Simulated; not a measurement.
# Meshes and cutoff for the phonons of TlBr (Pm-3m), part 2 of 3

Wanted: convergence of the phonons of TlBr (Pm-3m) against cost.

DFT PBE, scalar-relativistic, plane waves, PAW; PAW set soft_1.

So far, highest frequency on the path or at a solved wavevector (cm⁻¹): step 3 (the dispersion) 99.6; step 4 (q mesh 2×2×2) 99.3; step 6 (q mesh 6×6×6) 99.6. The relaxed cell has a = 4.052 Å (conventional setting).

## (8) Another k mesh, k-mesh 4×4×4, q mesh 2×2×2

The k mesh is changed to 4×4×4 on a small fixed q mesh, to find the coarsest that serves.

Input file input.yaml:

```yaml
crystal:
  lattice:
    - [4.0524832478, 0.0, 0.0]
    - [0.0, 4.0524832478, 0.0]
    - [0.0, 0.0, 4.0524832478]
  atoms:
    - { symbol: Tl, position: [0.0, 0.0, 0.0] }
    - { symbol: Br, position: [0.5, 0.5, 0.5] }
kpoints:
  mp_grid: { grid: [4, 4, 4] }
hamiltonian:
  xc: pbe
  pseudopotentials: { kind: paw, paw: { folder: soft_1 } }
scf:
  occupations: { method: fixed }
output:
  eigenvalues: true
phonons:
  method: dfpt
  dielectric: true
  rigid_motions: translations
  qmesh: [2, 2, 2]
  temperatures: { t_max: 1000, t_step: 50 }
  qpath:
    path:
      - [[0.0, 0.0, 0.0], [0.0, 0.5, 0.0], [0.5, 0.5, 0.0], [0.0, 0.0, 0.0], [0.5, 0.5, 0.5], [0.0, 0.5, 0.0]]
      - [[0.5, 0.5, 0.5], [0.5, 0.5, 0.0]]
    npoints: 10
```

On the command line:

```bash
$ dft run input.yaml --threads 4 --pin off --max-ram 10240MiB --backend cpu --events-out ev --progress --plain --runs-dir out
```

Numbers of over 12 decimals in the logs are rounded to 6 here.

The log of the run:

```text
[...]
Crystal: 2 atoms, lattice volume = 66.552 Å³
Basis set: ecut = 420 eV, 1309 PW (Γ), exchange–correlation on 60×60×60 points (8 copies of the dense FFT grid, shifted against one another)
Bands: 14, of which v1, the nominal top of the filled ones, is band 10 counted from 1 (9 counted from 0)
Symmetry: 48 space group operations
k-points: 18 of 64 (irreducible under 8 space group operations, time reversal used)
[...]
SCF iter   1: F=—  HF=-14231.552711 eV  |F-HF|=—  |Δ(HF+E_count)|=         —  Δρ=2.89e-2  dr2=1.01e0  ethr=3.10e-3  ⟨swp⟩=4.0  Hψ=1125  notcnv=0  defer=19
[...]
SCF iter   9: F=-14231.183211 eV  HF=-14231.183211 eV  |F-HF|=3.64e-12  |Δ(HF+E_count)|=  2.07e-10  Δρ=6.10e-8  dr2=1.98e-12  ethr=1.00e-12  ⟨swp⟩=7.9  Hψ=1597  notcnv=0
SCF 1 converged in 9 iterations: F = -14231.183211 eV  dr2 = 1.98e-12
[...]
DFPT response loops at Γ: preconditioner auto → none (the input reference at scf.mixing.eps_inf says where Resta's filter doesn't serve); β = 0.50; Broyden in place of MSR1
── the response to a field inside a basis, on 6×6×6 k-points: an SCF that follows is theirs, and a resumed run solves both again ──
Bands: 11, of which v1, the nominal top of the filled ones, is band 10 counted from 1 (9 counted from 0)
k-points: 10 of 216
[...]
Eigensolver: Dense (10 Hₖ)
SCF iter   1: F=—  HF=-14231.191752 eV  |F-HF|=—  |Δ(HF+E_count)|=         —  Δρ=3.09e-4  dr2=1.56e-4  ethr=1.00e-1
[...]
SCF iter   4: F=-14231.191708 eV  HF=-14231.191708 eV  |F-HF|=2.04e-8  |Δ(HF+E_count)|=   4.08e-7  Δρ=4.92e-6  dr2=1.50e-8  ethr=6.00e-9
SCF 1 converged in 4 iterations: F = -14231.191708 eV  dr2 = 1.50e-8
[...]
WARN: field response: ε∞ stands inside a basis, on 6×6×6 points; the force constants stand on the 4×4×4 k-mesh, whose period is 9.29 times the interband length at k = (0.0000, 0.0000, -0.5000), direct gap 1.993 eV, under 14: take them and everything formed from them as unconverged, and compare with a denser kpoints.mp_grid
[...]
SCF converged after 9 iterations
Free energy (F): -14231.183211 eV
[...]
Internal energy: -14231.183211 eV  (E = F + TS)
E sigma→0 (E₀):  -14231.183211 eV
Fermi energy:    4.539344 eV
[...]
--- Band table (eV; the first three rows and the last of 18) ---
  k-point 0: bands = [... 6 lower, 0.0091, 3.4701, 3.4701, 3.4701, 11.5822, 11.5822, 11.5822, 11.6934]
  k-point 1: bands = [... 6 lower, -0.3407, 3.6807, 3.6807, 3.7677, 8.5980, 10.9440, 10.9440, 12.0783]
  k-point 2: bands = [... 6 lower, -0.6899, 3.9153, 3.9153, 4.5393, 6.5323, 10.3116, 10.3116, 12.7385]
  k-point 17: bands = [... 6 lower, 1.7541, 2.8848, 2.8848, 2.8848, 6.8892, 6.8892, 6.8892, 17.0427]
--- Phonons (Γ-DFPT): 2 representative perturbations + reference, on 18 of 64 k-points (Σ response iterations 6) ---
  k mesh reduced under 8 symmetry operations, with k and −k counted as one. Each operation leaves every solved perturbation unchanged. A smaller set is not considered because the run solves the response to a homogeneous field
  ASR residual: 4.604e-5 → 0.000e0 eV/Å²; symmetrization residual: 3.409e-5 eV/Å²
  ASR residual per site (eV/Å²): 7.81e-6 4.60e-5
  Γ frequencies (cm⁻¹): 0.00 0.00 0.00 10.80 10.80 10.80
  ε∞ (high-frequency dielectric tensor):
        5.686010     0.000000     0.000000
        0.000000     5.686010     0.000000
        0.000000     0.000000     5.686010
  ε⁰ (static dielectric tensor: ions relaxed, cell fixed):
      470.998520    -0.000000     0.000000
       -0.000000   470.998520    -0.000000
        0.000000    -0.000000   470.998520
  ε⁰ − ε∞ (ionic part):
      465.312510    -0.000000     0.000000
       -0.000000   465.312510    -0.000000
        0.000000    -0.000000   465.312510
  softest optical mode at Γ: 10.80 cm⁻¹; the repairs (sum rule, projections) moved no ω² at Γ by more than (0.92 cm⁻¹)²
  Born effective charges Z* (e; rows j = field, columns β = displacement):
    site 0:
         2.05392   -0.00000    0.00000
        -0.00000    2.05392    0.00000
         0.00000    0.00000    2.05392
    site 1:
        -2.05392    0.00000    0.00000
         0.00000   -2.05392    0.00000
         0.00000    0.00000   -2.05392
  Z* charge neutrality: 6.989e-3 e pre-enforcement
  solved inside a basis spanned on kpoints, on 6×6×6 k-points, its susceptibility summed on 8×8×8: ε∞ is read to err by 2.3e-2, Z* by 1.9e-2 e (field_mesh: kpoints solves on kpoints); Z* is corrected for what the basis lacks
  optical modes at Γ without the LO–TO term, one row a degenerate level:
      ω (cm⁻¹)  modes    IR ((D/Å)²/amu)
         10.80      3             5.0827
  optical modes at Γ + LO–TO along q̂ = [1.0000, 0.0000, 0.0000]:
      ω (cm⁻¹)  modes    IR ((D/Å)²/amu)
         10.80      2             3.3885
         98.31      1             1.6942
  optical modes at Γ + LO–TO along q̂ = [0.0000, 1.0000, 0.0000]:
      ω (cm⁻¹)  modes    IR ((D/Å)²/amu)
         10.80      2             3.3885
         98.31      1             1.6942
  optical modes at Γ + LO–TO along q̂ = [0.0000, 0.0000, 1.0000]:
      ω (cm⁻¹)  modes    IR ((D/Å)²/amu)
         10.80      2             3.3885
         98.31      1             1.6942
--- Phonons (arbitrary-q DFPT): 4 irreducible q on the 2×2×2 mesh ---
[...]
interpolated dispersion: 63 rows × 6 modes
[...]
```

Run time: 14 s. Hardware: 4 threads of Arm Neoverse V1, shared host; peak memory 0.47 GiB; 48 s of CPU time.

The run finished; it serves as a test, and its numbers are not taken as the result.

## (9) Another k mesh, k-mesh 6×6×6, q mesh 2×2×2

The k mesh is changed to 6×6×6 on a small fixed q mesh, to find the coarsest that serves.

input.yaml, as its differences from that of step 8:

```diff
@@ -9,3 +9,3 @@
 kpoints:
-  mp_grid: { grid: [4, 4, 4] }
+  mp_grid: { grid: [6, 6, 6] }
 hamiltonian:
```

The log of the run:

```text
[...]
Crystal: 2 atoms, lattice volume = 66.552 Å³
Basis set: ecut = 420 eV, 1309 PW (Γ), exchange–correlation on 60×60×60 points (8 copies of the dense FFT grid, shifted against one another)
Bands: 14, of which v1, the nominal top of the filled ones, is band 10 counted from 1 (9 counted from 0)
Symmetry: 48 space group operations
k-points: 40 of 216 (irreducible under 8 space group operations, time reversal used)
[...]
SCF iter   1: F=—  HF=-14231.570232 eV  |F-HF|=—  |Δ(HF+E_count)|=         —  Δρ=2.91e-2  dr2=1.03e0  ethr=3.10e-3  ⟨swp⟩=4.0  Hψ=2500  notcnv=0  defer=47
[...]
SCF iter   9: F=-14231.192369 eV  HF=-14231.192369 eV  |F-HF|=1.46e-11  |Δ(HF+E_count)|=  2.22e-10  Δρ=5.92e-8  dr2=1.85e-12  ethr=1.00e-12  ⟨swp⟩=8.0  Hψ=3494  notcnv=0
SCF 1 converged in 9 iterations: F = -14231.192369 eV  dr2 = 1.85e-12
[...]
Bands: 11, of which v1, the nominal top of the filled ones, is band 10 counted from 1 (9 counted from 0)
k-points: 10 of 216
[...]
Eigensolver: Dense (10 Hₖ)
SCF iter   1: F=—  HF=-14231.191668 eV  |F-HF|=—  |Δ(HF+E_count)|=         —  Δρ=5.58e-5  dr2=1.59e-6  ethr=1.00e-1
[...]
SCF iter   3: F=-14231.191670 eV  HF=-14231.191670 eV  |F-HF|=1.59e-8  |Δ(HF+E_count)|=   6.81e-7  Δρ=5.05e-6  dr2=1.10e-8  ethr=1.50e-9
SCF 1 converged in 3 iterations: F = -14231.191670 eV  dr2 = 1.10e-8
[...]
SCF converged after 9 iterations
Free energy (F): -14231.192369 eV
[...]
Internal energy: -14231.192369 eV  (E = F + TS)
E sigma→0 (E₀):  -14231.192369 eV
Fermi energy:    4.532323 eV
[...]
--- Band table (eV; the first three rows and the last of 40) ---
  k-point 0: bands = [... 6 lower, 0.0107, 3.4602, 3.4602, 3.4602, 11.5824, 11.5824, 11.5824, 11.6896]
  k-point 1: bands = [... 6 lower, -0.1641, 3.5627, 3.5627, 3.5776, 9.6841, 11.2633, 11.2633, 11.8646]
  k-point 2: bands = [... 6 lower, -0.5157, 3.7838, 3.7838, 4.0379, 7.6151, 10.6276, 10.6276, 12.3417]
  k-point 39: bands = [... 6 lower, 1.7581, 2.8751, 2.8751, 2.8751, 6.8895, 6.8895, 6.8895, 17.0364]
[...]
ASR residual: 4.782e-5 → 0.000e0 eV/Å²; symmetrization residual: 3.909e-5 eV/Å²
  ASR residual per site (eV/Å²): 1.86e-5 4.78e-5
  Γ frequencies (cm⁻¹): 0.00 0.00 0.00 17.19 17.19 17.19
  ε∞ (high-frequency dielectric tensor):
        5.688941     0.000000     0.000000
        0.000000     5.688941     0.000000
        0.000000     0.000000     5.688941
  ε⁰ (static dielectric tensor: ions relaxed, cell fixed):
      189.478305    -0.000000     0.000000
       -0.000000   189.478305     0.000000
        0.000000     0.000000   189.478305
  ε⁰ − ε∞ (ionic part):
      183.789364    -0.000000     0.000000
       -0.000000   183.789364     0.000000
        0.000000     0.000000   183.789364
[...]
Born effective charges Z* (e; rows j = field, columns β = displacement):
    site 0:
         2.05402   -0.00000    0.00000
        -0.00000    2.05402    0.00000
         0.00000    0.00000    2.05402
    site 1:
        -2.05402    0.00000    0.00000
         0.00000   -2.05402    0.00000
         0.00000    0.00000   -2.05402
  Z* charge neutrality: 6.552e-3 e pre-enforcement
[...]
optical modes at Γ without the LO–TO term, one row a degenerate level:
      ω (cm⁻¹)  modes    IR ((D/Å)²/amu)
         17.19      3             5.0832
  optical modes at Γ + LO–TO along q̂ = [1.0000, 0.0000, 0.0000]:
      ω (cm⁻¹)  modes    IR ((D/Å)²/amu)
         17.19      2             3.3888
         99.20      1             1.6944
  optical modes at Γ + LO–TO along q̂ = [0.0000, 1.0000, 0.0000]:
      ω (cm⁻¹)  modes    IR ((D/Å)²/amu)
         17.19      2             3.3888
         99.20      1             1.6944
  optical modes at Γ + LO–TO along q̂ = [0.0000, 0.0000, 1.0000]:
      ω (cm⁻¹)  modes    IR ((D/Å)²/amu)
         17.19      2             3.3888
         99.20      1             1.6944
--- Phonons (arbitrary-q DFPT): 4 irreducible q on the 2×2×2 mesh ---
[...]
interpolated dispersion: 63 rows × 6 modes
[...]
```

Run time: 21 s. Hardware: 4 threads; peak memory 0.5 GiB; 78 s of CPU time.

The run finished; it serves as a test, and its numbers are not taken as the result.

## (10) Another k mesh, k-mesh 8×8×8, q mesh 2×2×2

The k mesh is changed to 8×8×8 on a small fixed q mesh, to find the coarsest that serves.

input.yaml, as its differences from that of step 9:

```diff
@@ -9,3 +9,3 @@
 kpoints:
-  mp_grid: { grid: [6, 6, 6] }
+  mp_grid: { grid: [8, 8, 8] }
 hamiltonian:
```

The log of the run:

```text
[...]
Crystal: 2 atoms, lattice volume = 66.552 Å³
Basis set: ecut = 420 eV, 1309 PW (Γ), exchange–correlation on 60×60×60 points (8 copies of the dense FFT grid, shifted against one another)
Bands: 14, of which v1, the nominal top of the filled ones, is band 10 counted from 1 (9 counted from 0)
Symmetry: 48 space group operations
k-points: 75 of 512 (irreducible under 8 space group operations, time reversal used)
[...]
optical modes at Γ + LO–TO along q̂ = [0.0000, 1.0000, 0.0000]:
      ω (cm⁻¹)  modes    IR ((D/Å)²/amu)
         17.58      2             3.3943
         99.31      1             1.6971
  optical modes at Γ + LO–TO along q̂ = [0.0000, 0.0000, 1.0000]:
      ω (cm⁻¹)  modes    IR ((D/Å)²/amu)
         17.58      2             3.3943
         99.31      1             1.6971
--- Phonons (arbitrary-q DFPT): 4 irreducible q on the 2×2×2 mesh ---
[...]
interpolated dispersion: 63 rows × 6 modes
[...]
[key lines of the parts left out:]
SCF converged after 9 iterations
Free energy (F): -14231.192768 eV
Fermi energy:    4.531863 eV
```

The job ended after 35 s (4 threads; peak memory 0.6 GiB).

Frequencies (cm⁻¹) solved at each irreducible wavevector; negative means imaginary. Frequencies by wavevector, by row:

```tsv
q in reciprocal lattice units	star	mode 1	mode 2	mode 3	mode 4	mode 5	mode 6
0 0 0	1	0	0	0	17.6	17.6	17.6
0 0 -0.5	3	9.4	9.4	42.3	42.3	60.5	97.9
0 -0.5 -0.5	3	-9.3	24.4	35.8	35.8	57	57
-0.5 -0.5 -0.5	1	36	36	36	79	79	79
```

The highest optical mode at the zone centre (no LO-TO term) is 17.6 cm⁻¹, -0.1 cm⁻¹ against the base run.

The log warns of the k mesh: “the force constants stand on the 8×8×8 k-mesh, whose period is 13.28 times the interband length at k = (0.0000, 0.0000, -0.5000), direct gap 1.999 eV, under 14: take them and everything formed from them as unconverged”.

## (11) Another k mesh, q mesh 2×2×2

The k mesh is changed to 12×12×12 on a small fixed q mesh, to find the coarsest that serves.

input.yaml, as its differences from that of step 10:

```diff
@@ -9,3 +9,3 @@
 kpoints:
-  mp_grid: { grid: [8, 8, 8] }
+  mp_grid: { grid: [12, 12, 12] }
 hamiltonian:
```

The log of the run:

```text
[...]
Crystal: 2 atoms, lattice volume = 66.552 Å³
Basis set: ecut = 420 eV, 1309 PW (Γ), exchange–correlation on 60×60×60 points (8 copies of the dense FFT grid, shifted against one another)
Bands: 14, of which v1, the nominal top of the filled ones, is band 10 counted from 1 (9 counted from 0)
Symmetry: 48 space group operations
k-points: 196 of 1728 (irreducible under 8 space group operations, time reversal used)
[...]
optical modes at Γ + LO–TO along q̂ = [0.0000, 1.0000, 0.0000]:
      ω (cm⁻¹)  modes    IR ((D/Å)²/amu)
         17.63      2             3.3944
         99.31      1             1.6972
  optical modes at Γ + LO–TO along q̂ = [0.0000, 0.0000, 1.0000]:
      ω (cm⁻¹)  modes    IR ((D/Å)²/amu)
         17.63      2             3.3944
         99.31      1             1.6972
--- Phonons (arbitrary-q DFPT): 4 irreducible q on the 2×2×2 mesh ---
[...]
interpolated dispersion: 63 rows × 6 modes
[...]
[key lines of the parts left out:]
SCF converged after 9 iterations
Free energy (F): -14231.192798 eV
Fermi energy:    4.531813 eV
```

It took 80 s on 4 threads; peak memory 0.96 GiB; 5.2 min of CPU time.

Frequencies (cm⁻¹) solved at each irreducible wavevector; negative means imaginary. Frequencies by wavevector, by row:

```tsv
q in reciprocal lattice units	star	mode 1	mode 2	mode 3	mode 4	mode 5	mode 6
0 0 0	1	0	0	0	17.6	17.6	17.6
0 0 -0.5	3	9.4	9.4	42.3	42.3	60.5	97.9
0 -0.5 -0.5	3	-9.3	24.4	35.8	35.8	57.1	57.1
-0.5 -0.5 -0.5	1	36	36	36	79	79	79
```

The highest optical mode at the zone centre (no LO-TO term) is 17.6 cm⁻¹, +0.0 cm⁻¹ against the base run.

## (12) Another k mesh, k-mesh 18×18×18, q mesh 2×2×2

The k mesh is changed to 18×18×18 on a small fixed q mesh, to find the coarsest that serves.

input.yaml, as its differences from that of step 11:

```diff
@@ -9,3 +9,3 @@
 kpoints:
-  mp_grid: { grid: [12, 12, 12] }
+  mp_grid: { grid: [18, 18, 18] }
 hamiltonian:
```

The log of the run:

```text
[...]
Crystal: 2 atoms, lattice volume = 66.552 Å³
Basis set: ecut = 420 eV, 1309 PW (Γ), exchange–correlation on 60×60×60 points (8 copies of the dense FFT grid, shifted against one another)
Bands: 14, of which v1, the nominal top of the filled ones, is band 10 counted from 1 (9 counted from 0)
Symmetry: 48 space group operations
k-points: 550 of 5832 (irreducible under 8 space group operations, time reversal used)
[...]
optical modes at Γ + LO–TO along q̂ = [0.0000, 1.0000, 0.0000]:
      ω (cm⁻¹)  modes    IR ((D/Å)²/amu)
         17.63      2             3.3944
         99.31      1             1.6972
  optical modes at Γ + LO–TO along q̂ = [0.0000, 0.0000, 1.0000]:
      ω (cm⁻¹)  modes    IR ((D/Å)²/amu)
         17.63      2             3.3944
         99.31      1             1.6972
--- Phonons (arbitrary-q DFPT): 4 irreducible q on the 2×2×2 mesh ---
[...]
interpolated dispersion: 63 rows × 6 modes
[...]
[key lines of the parts left out:]
SCF converged after 9 iterations
Free energy (F): -14231.192799 eV
Fermi energy:    4.531812 eV
```

It took 3.6 min on 4 threads; peak memory 2.1 GiB; 14 min of CPU time.

The highest optical mode at the zone centre (no LO-TO term) is 17.6 cm⁻¹, +0.0 cm⁻¹ against the base run.

## (13) The series together

Times are for 4 threads of Arm Neoverse V1, shared host. The series side by side:

```tsv
no.	k-mesh	lowest mode on the q mesh (acoustic modes at Γ apart) (cm⁻¹)	highest frequency on the path or at a solved wavevector (cm⁻¹)	time	memory (GiB)
1	8×8×8	-9.34	99.3	35 s	0.60
2	12×12×12	-9.32	99.3	80 s	0.96
3	18×18×18	-9.32	99.3	3.6 min	2.1
```

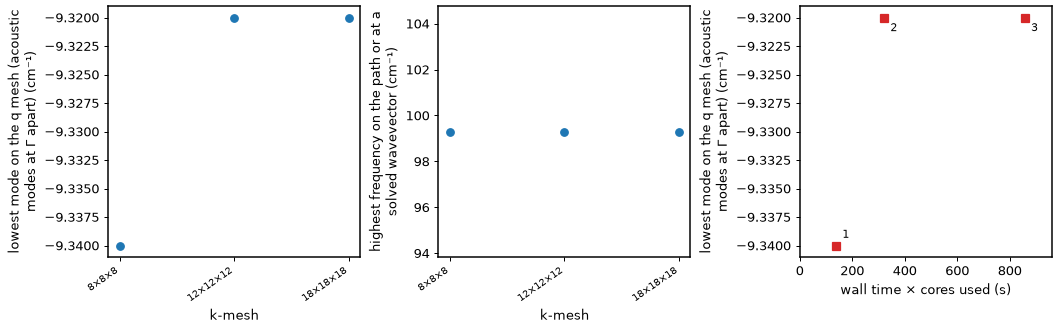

The series as plots; the last panel sets the first result against cost, with the runs numbered as in the table.

The phonon density of states has structure finer than the step of the table below, so its rows give means over 10 cm⁻¹, whole bins alone (the curve runs from -9.5 to 99.5 cm⁻¹). Peaks (cm⁻¹: height): 8×8×8 9.5: 0.0964, 39.5: 0.176, 53.5: 0.109, 72.5: 0.0735; 12×12×12 = 18×18×18 9.5: 0.0966, 39.5: 0.176, 53.5: 0.108, 72.5: 0.0739.

The runs together. Phonon density of states against wavenumber; means over each step; values in 1/cm⁻¹/cell:

```tsv
wavenumber (cm⁻¹)	8×8×8	12×12×12 = 18×18×18
0	0.00876	0.00874
10	0.0591	0.0591
20	0.0587	0.0587
30	0.1000	0.0999
40	0.138	0.138
50	0.0697	0.0697
60	0.0543	0.0544
70	0.0470	0.0470
80	0.0282	0.0283
90	0.0247	0.0247
```

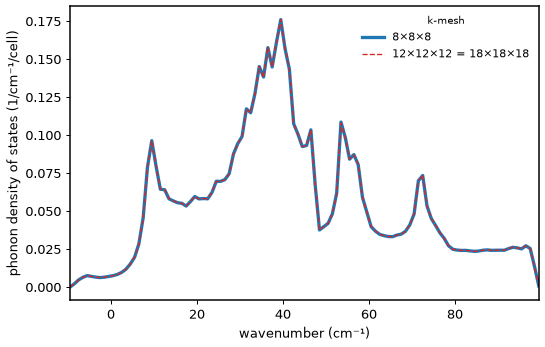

Phonon density of states against wavenumber.

The partial phonon density of states, Br has structure finer than the step of the table below, so its rows give means over 10 cm⁻¹, whole bins alone (the curve runs from -19.1 to 112 cm⁻¹). Peaks (cm⁻¹: height): 8×8×8 40.4: 0.0785, 56.1: 0.0655, 71.0: 0.0533; 12×12×12 = 18×18×18 40.4: 0.0785, 56.1: 0.0655, 71.0: 0.0533.

The runs together, line Br. Table of partial phonon density of states, Br by wavenumber; means over each step; values in 1/cm⁻¹/cell:

```tsv
wavenumber (cm⁻¹)	8×8×8	12×12×12 = 18×18×18
-10	0	0
0	1.2e-4	1.2e-4
10	8.5e-4	8.6e-4
20	0.00354	0.00352
30	0.0284	0.0283
40	0.0648	0.0648
50	0.0502	0.0502
60	0.0489	0.0490
70	0.0449	0.0449
80	0.0282	0.0282
90	0.0216	0.0216
100	0.00840	0.00841
```

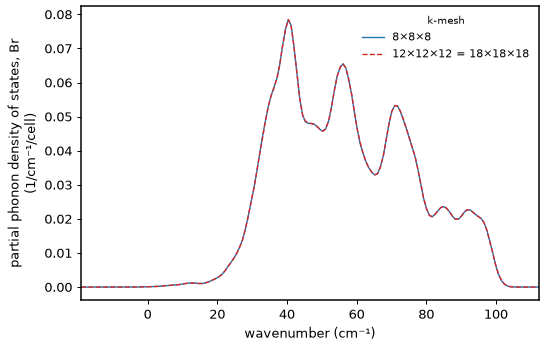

Partial phonon density of states, Br against wavenumber.

[end of part 2 of 3]

[Logs are printed without paths, hosts, clocks, repeated set-up lines and the standing remarks that a program may print on its own settings, such as how far it seeks lower states.]

[Hosts, paths, dates, database ids (printed as entryN), source tags and the programs' standing remarks are cut or masked in the printed files.]
